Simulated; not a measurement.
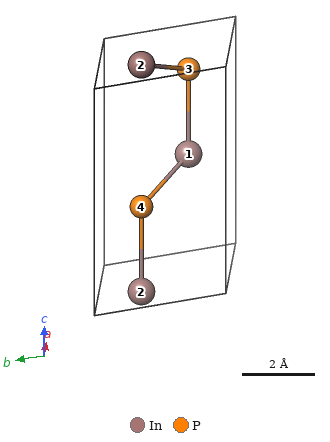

The input geometry (ball-and-stick view of the cell of the calculation, seen at an oblique angle; atoms are numbered from 1 in the order of the input).

# InP: geometry relaxation

- system: InP (P6₃mc, 4 atoms in the cell)
- method: DFT PBE, scalar-relativistic, plane waves, PAW, no spin polarisation

The structure was made by swapping elements on the sites of another compound; it need not be a known phase. It belongs to a series of runs on one base structure; here: Ga -> In on all its sites, cell and atoms relaxed. Figures and captions count atoms from 1; the log counts them from 0 in places.

The input:
```yaml
crystal:
  lattice:
    - [4.1021178842, 0.0, 0.0]
    - [-2.0510589421, 3.552538297, 0.0]
    - [0.0, 0.0, 6.7579404627]
  atoms:
    - { symbol: In, position: [0.6666666667, 0.3333333333, 0.4999503398] }
    - { symbol: In, position: [0.3333333333, 0.6666666667, -4.96602e-05] }
    - { symbol: P, position: [0.6666666667, 0.3333333333, 0.8740496602] }
    - { symbol: P, position: [0.3333333333, 0.6666666667, 0.3740496602] }
basis:
  ecutwfc: 420
kpoints:
  mp_grid: { grid: [12, 12, 4] }
hamiltonian:
  xc: pbe
scf:
  occupations: { method: gaussian, width: 0.02 }
output:
  forces: true
  stress: true
  eigenvalues: true
relax:
  adjacent_minimum: "off"
  f_tol: 0.01
  max_steps: 60
  cell: { stress_tol: 0.1 }
```

Machine: 1 thread of Arm Neoverse V2, 24 GiB of memory available, shared host.

Launch command:
```bash
dft run input.yaml --threads 1 --pin off --max-ram 2560MiB --backend cpu --events-out ev --progress --plain --runs-dir out
```

What the program printed:
```
Engine: dft, aarch64-unknown-linux-gnu
Pseudopotentials: kind: paw
Pseudopotential: In, paw, valence charge 13, recommended cutoff 420 eV (normal), In.paw
Pseudopotential: P, paw, valence charge 5, recommended cutoff 420 eV (normal), P.paw
Functional definition: PBE
  parameter kappa = 0.804
  parameter beta = 0.06672455060314922
  exchange = pbe_x(kappa = kappa, mu = beta*pi^2/3)
  correlation = pbe_c(beta = beta)
Crystal: 4 atoms, lattice volume = 98.483 Å³
Basis set: ecut = 420 eV, 1919 PW (Γ), exchange–correlation on 60×60×96 points (8 copies of the dense FFT grid, shifted against one another)
Bands: 22, of which v1, the nominal top of the filled ones, is band 18 counted from 1 (17 counted from 0)
Symmetry: 12 space group operations
Space group: P63mc (ITA 186), of the structure as read, at distance tolerance 4.6e-5 Å
k-points: 57 of 576 (time reversal used)
Non-local potential: In, projectors of the file, l = 0: 2, l = 1: 2, l = 2: 2, l = 3: 2
Non-local potential: P, projectors of the file, l = 0: 2, l = 1: 2, l = 2: 2
PAW form: soft (Blöchl's): semilocal exchange-correlation on the pseudo side does not see the compensation charge
PAW one-centre angular grid: In, 590 points (default); XC on 64 Gauss nodes
PAW one-centre angular grid: P, 110 points (default); XC on 64 Gauss nodes
Initial density: superposition of atomic densities (neutral atoms: chi_scale 0, normalization atom), corrected by the library's trained network
Initial wavefunctions: pseudopotential atomic-orbital guess
Functional: x = pbe(κ = 0.804, μ = 0.2195149727645171), c = pbe(β = 0.06672455060314922)
SCF iter   1: F=—  HF=-12707.893688 eV  |F-HF|=—  |Δ(HF+E_count)|=         —  Δρ=1.85e-3  dr2=6.98e-3  ethr=1.77e-3  ⟨swp⟩=8.0  Hψ=7240  notcnv=0
preconditioner: auto → Resta (q_TF=auto, 2.307 Å⁻¹)  ε∞=3.8  [insulator: Δε(μ)=0.878 eV  Ē_g=13.394 eV  σ=0.020 eV  W_gap=1.00  n_scr=22 (ndim 8)  ℏωp=22.5 eV  f_vac=0.028  D(μ)=0.00/eV (n_scr^D=0)  ε∞_Penn≈3.8]
SCF iter   2: F=—  HF=-12707.887942 eV  |F-HF|=—  |Δ(HF+E_count)|=   5.75e-3  Δρ=8.94e-4  dr2=1.11e-3  ethr=1.94e-5  ⟨swp⟩=2.7  Hψ=3053  notcnv=0
SCF iter   3: F=—  HF=-12707.887775 eV  |F-HF|=—  |Δ(HF+E_count)|=   1.66e-4  Δρ=2.82e-4  dr2=1.47e-4  ethr=3.07e-6  ⟨swp⟩=3.0  Hψ=2325  notcnv=0
SCF iter   4: F=—  HF=-12707.887815 eV  |F-HF|=—  |Δ(HF+E_count)|=   3.93e-5  Δρ=1.34e-4  dr2=2.29e-5  ethr=4.08e-7  ⟨swp⟩=2.0  Hψ=1620  notcnv=0
SCF iter   5: F=—  HF=-12707.887832 eV  |F-HF|=—  |Δ(HF+E_count)|=   1.68e-5  Δρ=2.52e-5  dr2=7.23e-7  ethr=6.36e-8  ⟨swp⟩=3.0  Hψ=2574  notcnv=0
SCF iter   6: F=-12707.887832 eV  HF=-12707.887832 eV  |F-HF|=7.17e-8  |Δ(HF+E_count)|=   8.64e-7  Δρ=4.56e-6  dr2=2.56e-8  ethr=2.78e-10  ⟨swp⟩=7.9  Hψ=6417  notcnv=0
SCF 1 converged in 6 iterations: F = -12707.887832 eV  dr2 = 2.56e-8
  greatest PAW one-centre occupation: 0.981 electrons in one spin orbital (limit 2), on the In atom at site 0 (counted from 0), in its partial waves of l = 2
relax step   1: F+E_penalty+E_count = -12707.88783246 eV  Δ(F+E_penalty+E_count) = +0.000e0 eV  max|allowed force component| = 2.463e-2 eV/Å  Δτ_max = 0.0000 Å  P = +5.016 GPa  Ω = 98.483 Å³  (6 SCF iters, dr2 threshold 1.00e-7 eV, accepted)
Crystal: 4 atoms, lattice volume = 106.798 Å³
Basis set: ecut = 420 eV, 2093 PW (Γ), exchange–correlation on 60×60×96 points (8 copies of the dense FFT grid, shifted against one another)
Initial density: handed on by an earlier stage of this run
Initial wavefunctions: those handed on with the density
iter 1 solved again at ethr=7.39e-5 eV; its pass at ethr=3.10e-3 eV (dr2=2.66e-2 eV) is discarded
SCF iter   1: F=—  HF=-12707.996838 eV  |F-HF|=—  |Δ(HF+E_count)|=         —  Δρ=3.57e-3  dr2=2.64e-2  ethr=7.39e-5  ⟨swp⟩=2.1  Hψ=8587  notcnv=0
preconditioner: auto → Resta (q_TF=auto, 2.276 Å⁻¹)  ε∞=3.7  [insulator: Δε(μ)=0.423 eV  Ē_g=13.108 eV  σ=0.020 eV  W_gap=1.00  n_scr=22 (ndim 8)  ℏωp=21.6 eV  f_vac=0.048  D(μ)=0.00/eV (n_scr^D=0)  ε∞_Penn≈3.7]
SCF iter   2: F=—  HF=-12707.990779 eV  |F-HF|=—  |Δ(HF+E_count)|=   6.06e-3  Δρ=1.63e-3  dr2=4.75e-3  ethr=7.33e-5  ⟨swp⟩=2.1  Hψ=1796  notcnv=0
SCF iter   3: F=—  HF=-12707.990832 eV  |F-HF|=—  |Δ(HF+E_count)|=   5.21e-5  Δρ=5.29e-4  dr2=4.86e-4  ethr=1.32e-5  ⟨swp⟩=2.0  Hψ=1889  notcnv=0
SCF iter   4: F=—  HF=-12707.991237 eV  |F-HF|=—  |Δ(HF+E_count)|=   4.06e-4  Δρ=1.41e-4  dr2=3.44e-5  ethr=1.35e-6  ⟨swp⟩=2.0  Hψ=1862  notcnv=0
SCF iter   5: F=—  HF=-12707.991267 eV  |F-HF|=—  |Δ(HF+E_count)|=   3.01e-5  Δρ=5.33e-5  dr2=2.99e-6  ethr=9.57e-8  ⟨swp⟩=2.0  Hψ=2275  notcnv=0
SCF iter   6: F=-12707.991276 eV  HF=-12707.991276 eV  |F-HF|=2.43e-7  |Δ(HF+E_count)|=   8.87e-6  Δρ=6.53e-6  dr2=6.58e-8  ethr=1.11e-9  ⟨swp⟩=8.4  Hψ=6408  notcnv=0
SCF 2 converged in 6 iterations: F = -12707.991276 eV  dr2 = 6.58e-8
  greatest PAW one-centre occupation: 0.981 electrons in one spin orbital (limit 2), on the In atom at site 1 (counted from 0), in its partial waves of l = 2
relax step   2: F+E_penalty+E_count = -12707.99127647 eV  Δ(F+E_penalty+E_count) = -1.034e-1 eV  max|allowed force component| = 2.785e-3 eV/Å  Δτ_max = 0.0025 Å  P = -0.549 GPa  Ω = 106.798 Å³  energy of the carried Pulay correction = -2.038e-3 eV  (6 SCF iters, dr2 threshold 4.00e-7 eV, accepted)
Crystal: 4 atoms, lattice volume = 105.916 Å³
Basis set: ecut = 420 eV, 2057 PW (Γ), exchange–correlation on 60×60×96 points (8 copies of the dense FFT grid, shifted against one another)
iter 1 solved again at ethr=6.42e-7 eV; its pass at ethr=3.10e-3 eV (dr2=2.31e-4 eV) is discarded
SCF iter   1: F=—  HF=-12707.993259 eV  |F-HF|=—  |Δ(HF+E_count)|=         —  Δρ=3.52e-4  dr2=2.48e-4  ethr=6.42e-7  ⟨swp⟩=3.1  Hψ=7897  notcnv=0
preconditioner: auto → Resta (q_TF=auto, 2.279 Å⁻¹)  ε∞=3.7  [insulator: Δε(μ)=0.500 eV  Ē_g=13.113 eV  σ=0.020 eV  W_gap=1.00  n_scr=22 (ndim 8)  ℏωp=21.6 eV  f_vac=0.033  D(μ)=0.00/eV (n_scr^D=0)  ε∞_Penn≈3.7]
SCF iter   2: F=—  HF=-12707.993195 eV  |F-HF|=—  |Δ(HF+E_count)|=   6.40e-5  Δρ=1.63e-4  dr2=4.54e-5  ethr=6.42e-7  ⟨swp⟩=2.0  Hψ=1557  notcnv=0
SCF iter   3: F=—  HF=-12707.993194 eV  |F-HF|=—  |Δ(HF+E_count)|=   1.83e-6  Δρ=5.07e-5  dr2=4.24e-6  ethr=1.26e-7  ⟨swp⟩=2.0  Hψ=1656  notcnv=0
SCF iter   4: F=-12707.993197 eV  HF=-12707.993196 eV  |F-HF|=2.65e-7  |Δ(HF+E_count)|=   2.85e-6  Δρ=1.33e-5  dr2=3.11e-7  ethr=1.11e-9  ⟨swp⟩=5.1  Hψ=6499  notcnv=0
SCF 3 converged in 4 iterations: F = -12707.993197 eV  dr2 = 3.11e-7
relax step   3: F+E_penalty+E_count = -12707.99319674 eV  Δ(F+E_penalty+E_count) = -1.920e-3 eV  max|allowed force component| = 1.082e-3 eV/Å  Δτ_max = 0.0002 Å  P = -0.068 GPa  Ω = 105.916 Å³  energy of the carried Pulay correction = -1.830e-3 eV  (4 SCF iters, dr2 threshold 4.00e-7 eV, accepted)
Initial wavefunctions: pseudopotential atomic-orbital guess (no wavefunctions were taken with the density)
iter 1 solved again at ethr=7.83e-7 eV; its pass at ethr=3.10e-3 eV (dr2=2.82e-4 eV) is discarded
SCF iter   1: F=—  HF=-12707.995066 eV  |F-HF|=—  |Δ(HF+E_count)|=         —  Δρ=1.05e-4  dr2=2.24e-6  ethr=7.83e-7  ⟨swp⟩=3.2  Hψ=10109  notcnv=0
preconditioner: auto → Resta (q_TF=auto, 2.279 Å⁻¹)  ε∞=3.7  [insulator: Δε(μ)=0.497 eV  Ē_g=13.115 eV  σ=0.020 eV  W_gap=1.00  n_scr=22 (ndim 8)  ℏωp=21.6 eV  f_vac=0.033  D(μ)=0.00/eV (n_scr^D=0)  ε∞_Penn≈3.7]
SCF iter   2: F=—  HF=-12707.995068 eV  |F-HF|=—  |Δ(HF+E_count)|=   1.38e-6  Δρ=4.97e-5  dr2=6.24e-7  ethr=6.23e-9  ⟨swp⟩=2.0  Hψ=2202  notcnv=0
SCF iter   3: F=—  HF=-12707.995069 eV  |F-HF|=—  |Δ(HF+E_count)|=   1.81e-6  Δρ=1.24e-5  dr2=7.24e-8  ethr=1.73e-9  ⟨swp⟩=2.4  Hψ=1924  notcnv=0
SCF iter   4: F=—  HF=-12707.995070 eV  |F-HF|=—  |Δ(HF+E_count)|=   1.33e-7  Δρ=1.92e-6  dr2=6.12e-9  ethr=2.01e-10  ⟨swp⟩=2.1  Hψ=1799  notcnv=0
SCF iter   5: F=—  HF=-12707.995070 eV  |F-HF|=—  |Δ(HF+E_count)|=   1.38e-8  Δρ=7.07e-7  dr2=1.14e-9  ethr=1.70e-11  ⟨swp⟩=2.2  Hψ=1727  notcnv=0
SCF iter   6: F=-12707.995070 eV  HF=-12707.995070 eV  |F-HF|=1.09e-11  |Δ(HF+E_count)|=   2.18e-9  Δρ=8.11e-8  dr2=7.01e-12  ethr=1.00e-12  ⟨swp⟩=4.9  Hψ=6417  notcnv=0
SCF 4 converged in 6 iterations: F = -12707.995070 eV  dr2 = 7.01e-12
relax step   4: F+E_penalty+E_count = -12707.99506959 eV  Δ(F+E_penalty+E_count) = -1.873e-3 eV  max|allowed force component| = 1.043e-3 eV/Å  Δτ_max = 0.0000 Å  P = -0.066 GPa  Ω = 105.916 Å³  stress off target by 6.73e-2 GPa  SCF on the basis re-selected at this cell (its energy is not comparable with the rows above)  (6 SCF iters)
```

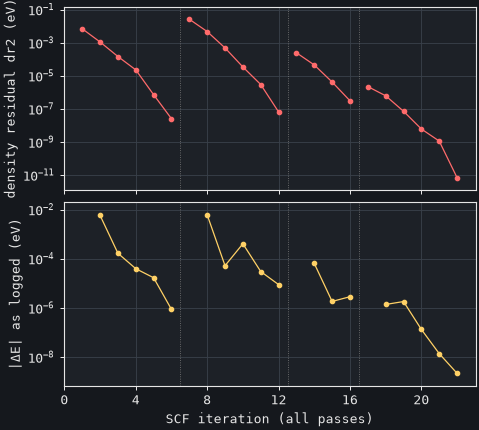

Convergence of the self-consistent field: density residual dr2 and size of the energy change against the SCF iteration. The dotted lines part the SCF passes of the relaxation: geometry steps, rejected trials and re-solves on a re-selected basis. The passes take 6, 6, 4 and 6 iterations.

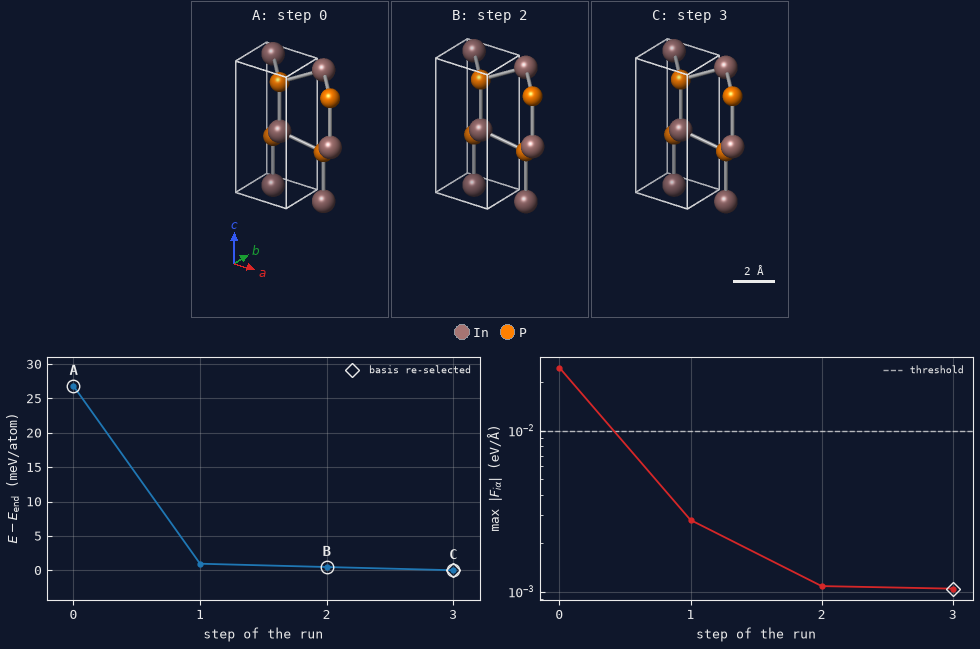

Frames of the relaxation (ball-and-stick view of the cell of the calculation, repeated 2 × 1 × 1, seen slightly off an axis) above the curves, on which the letters mark them (the first geometry is step 0 here and step 1 in the log).

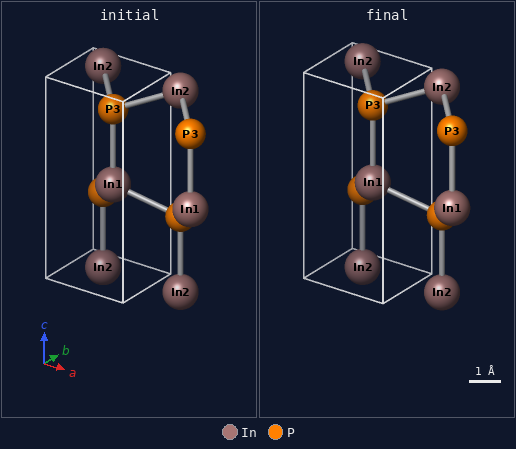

Before (left) and after (right) the relaxation, at one scale (ball-and-stick view of the cell of the calculation, repeated 2 × 1 × 1, seen slightly off an axis). After 2 geometry steps the energy has fallen by 26.3 meV per atom. The largest force component goes from 0.025 to 0.001 eV/Å. The pressure goes from 5.02 to −0.07 GPa. No atom moves by more than 0.005 Å relative to the cell. Cell: a = b 4.102 → 4.209 Å (+2.6 %), c 6.758 → 6.905 Å (+2.2 %). Volume +7.5 %. Among the contacts that change: In1–P4 2.517 → 2.579 Å, In1–P3 2.528 → 2.588 Å. The space group stays P6_3mc (No. 186). A last SCF at the same geometry on a re-selected plane-wave basis shifts the energy by −0.5 meV per atom. (Atoms are counted from 1 in the order of the input.)

```
basis re-selected at this cell: Δ(F+E_penalty+E_count) = -1.873e-3 eV, ΔP = +0.002 GPa vs the last step (what re-selecting the basis moved, of the pressure what is left beyond the Pulay correction that the steps carried, after the strain that the cell walked since its last selection, with what the two solves' SCF thresholds leave and, on support functions, any second-order correction that the steps lacked; it is no measure of the basis error at this ecutwfc). This SCF's stress stands 6.73e-2 GPa from its target on what of the cell is left free (relax.cell.stress_tol is 1.00e-1 GPa) and its largest allowed force component is 1.04e-3 eV/Å (relax.f_tol is 1.00e-2 eV/Å): within both
SCF converged after 6 iterations
Free energy (F): -12707.995070 eV
Harris-Foulkes:  -12707.995070 eV  (|F-HF|=1.09e-11)
Internal energy: -12707.995070 eV  (E = F + TS)
E sigma→0 (E₀):  -12707.995070 eV
Fermi energy:    6.658126 eV
--- Per-component energies (eV) ---
  E_band       = -122.685813
  E_kinetic    = 624.416791
  E_local      = -2862.485755  (includes V_loc(G=0)·N_el)
  E_nonlocal   = 802.621232
  E_hartree    = 1127.743920
  E_xc         = -551.965973
  E_vxc        = -318.086867  (∫ρ·V_xc dr)
  E_paw        = -9450.352729  (= ΣΔE_a)
  E_vpaw       = -624.639092  (= ΣTr[D̂ρ^β])
  E_aug_tail   = 0.000057  (compensation charges beyond the density's cutoff)
  E_ewald      = -2397.972612
  E_smearing   = -0.000000  (= −TS)
  E_closure    = 0.000000  (closes the sum)
  Σ components = -12707.995070   (vs F -12707.995070, Δ=0.00e0)
--- Forces (eV/Å), atoms counted from 1 ---
  atom   1  In     0.00000000    -0.00000000     0.00104255
  atom   2  In     0.00000000     0.00000000     0.00104255
  atom   3  P      0.00000000    -0.00000000    -0.00104262
  atom   4  P      0.00000000     0.00000000    -0.00104262
  max |Σ_I F_I| component: 1.44e-7 eV/Å
--- Stress (GPa, compression-positive) ---
       -0.065398       0.000000       0.000000
        0.000000      -0.065398      -0.000000
        0.000000      -0.000000      -0.067281
  P = ⅓ Tr σ = -0.0660 GPa (-0.660 kbar)
--- Band table (eV; the first three rows and the last of 57) ---
  k-point 0: bands = ["-7.8244", "-7.7255", "-7.7206", "-7.7206", "-7.7016", "-7.7016", "-7.6117", "-7.6117", "-7.5831", "-7.5831", "-4.8202", "-3.2512", "0.8983", "5.4492", "5.4492", "6.3142", "6.4093", "6.4093", "6.9064", "7.5471", "10.3657", "10.3657"]
  k-point 1: bands = ["-7.8101", "-7.7402", "-7.7184", "-7.7184", "-7.7050", "-7.7050", "-7.6069", "-7.6069", "-7.5867", "-7.5867", "-4.6568", "-3.5907", "1.5369", "4.7825", "5.5688", "5.5688", "6.2420", "6.2420", "7.7038", "8.0300", "10.5145", "10.5193"]
  k-point 2: bands = ["-7.7753", "-7.7753", "-7.7123", "-7.7123", "-7.7123", "-7.7123", "-7.5962", "-7.5962", "-7.5962", "-7.5962", "-4.1990", "-4.1990", "3.0071", "3.0071", "5.8823", "5.8823", "5.8823", "5.8823", "8.0942", "8.0942", "10.9447", "10.9447"]
  k-point 56: bands = ["-7.8450", "-7.8450", "-7.6742", "-7.6742", "-7.6685", "-7.6685", "-7.6017", "-7.6017", "-7.5984", "-7.5984", "-2.7719", "-2.7719", "0.9272", "0.9272", "3.3756", "3.3756", "5.0497", "5.0497", "8.8873", "8.8873", "11.0891", "11.0891"]
--- Relaxed structure (3 steps of the walk, 3 accepted, 1 SCFs on fresh bases) ---
  F+E_penalty+E_count = -12707.99506959 eV   max|allowed force component| = 1.043e-3 eV/Å   (the final SCF, on the basis selected at the relaxed cell)
  cell:  # Å, volume = 105.9155 Å³
    - [4.2085188615255245, 0.0, -2.28104368919385e-34]
    - [-2.1042594307627622, 3.6446842463870675, 3.136564053459037e-18]
    - [0.0, 5.9666388814202635e-18, 6.90510883327227]
  atoms:
    - { symbol: In, position: [0.6666666666666666, 0.33333333333333326, 0.4996110716006148] }
    - { symbol: In, position: [0.33333333333333326, 0.6666666666666665, -0.0003889283993851458] }
    - { symbol: P, position: [0.6666666666666666, 0.33333333333333326, 0.8743889283993849] }
    - { symbol: P, position: [0.33333333333333326, 0.6666666666666665, 0.3743889283993852] }
```

Trajectory as extended XYZ (Å, eV, eV/Å), 4 frames, from step=1 to step=4:
```
4
Lattice="4.1021 0.0000 0.0000 -2.0511 3.5525 0.0000 0.0000 0.0000 6.7579" Properties=species:S:1:pos:R:3:forces:R:3 step=1 energy=-12707.88783 pressure_GPa=5.02
In    2.0511    1.1842    3.3786    0.0000   0.0000   0.0246
In    0.0000    2.3684   -0.0003    0.0000   0.0000   0.0246
P     2.0511    1.1842    5.9068    0.0000   0.0000  -0.0246
P     0.0000    2.3684    2.5278    0.0000   0.0000  -0.0246
4
Lattice="4.2201 0.0000 0.0000 -2.1101 3.6547 0.0000 0.0000 0.0000 6.9244" Properties=species:S:1:pos:R:3:forces:R:3 step=2 energy=-12707.99128 pressure_GPa=-0.55
In    2.1101    1.2182    3.4593    0.0000   0.0000   0.0028
In    0.0000    2.4365   -0.0029    0.0000   0.0000   0.0028
P     2.1101    1.2182    6.0548    0.0000   0.0000  -0.0028
P     0.0000    2.4365    2.5926    0.0000   0.0000  -0.0028
4
Lattice="4.2085 0.0000 0.0000 -2.1043 3.6447 0.0000 0.0000 0.0000 6.9051" Properties=species:S:1:pos:R:3:forces:R:3 step=3 energy=-12707.99320 pressure_GPa=-0.07
In    2.1043    1.2149    3.4499    0.0000   0.0000   0.0011
In    0.0000    2.4298   -0.0027    0.0000   0.0000   0.0011
P     2.1043    1.2149    6.0378    0.0000   0.0000  -0.0011
P     0.0000    2.4298    2.5852    0.0000   0.0000  -0.0011
4
Lattice="4.2085 0.0000 0.0000 -2.1043 3.6447 0.0000 0.0000 0.0000 6.9051" Properties=species:S:1:pos:R:3:forces:R:3 step=4 energy=-12707.99507 pressure_GPa=-0.07
In    2.1043    1.2149    3.4499    0.0000   0.0000   0.0010
In    0.0000    2.4298   -0.0027    0.0000   0.0000   0.0010
P     2.1043    1.2149    6.0378    0.0000   0.0000  -0.0010
P     0.0000    2.4298    2.5852    0.0000   0.0000  -0.0010
```

Summary:

- outcome: converged
- space group (tolerance 0.01 Å): P6₃mc (186)
- electrons treated: 36
- free energy: −12707.9951 eV
- Fermi energy: 6.658 eV
- gap on the k-point mesh: 0.50 eV
- pressure: −0.07 GPa
- final volume: 105.92 Å³
- largest force (length of the vector) at the end: 0.001 eV/Å
- final cell: a = 4.209 Å, b = 4.209 Å, c = 6.905 Å, α = 90.00°, β = 90.00°, γ = 120.00°
- wall time: 45 s
- peak memory: 0.41 GiB
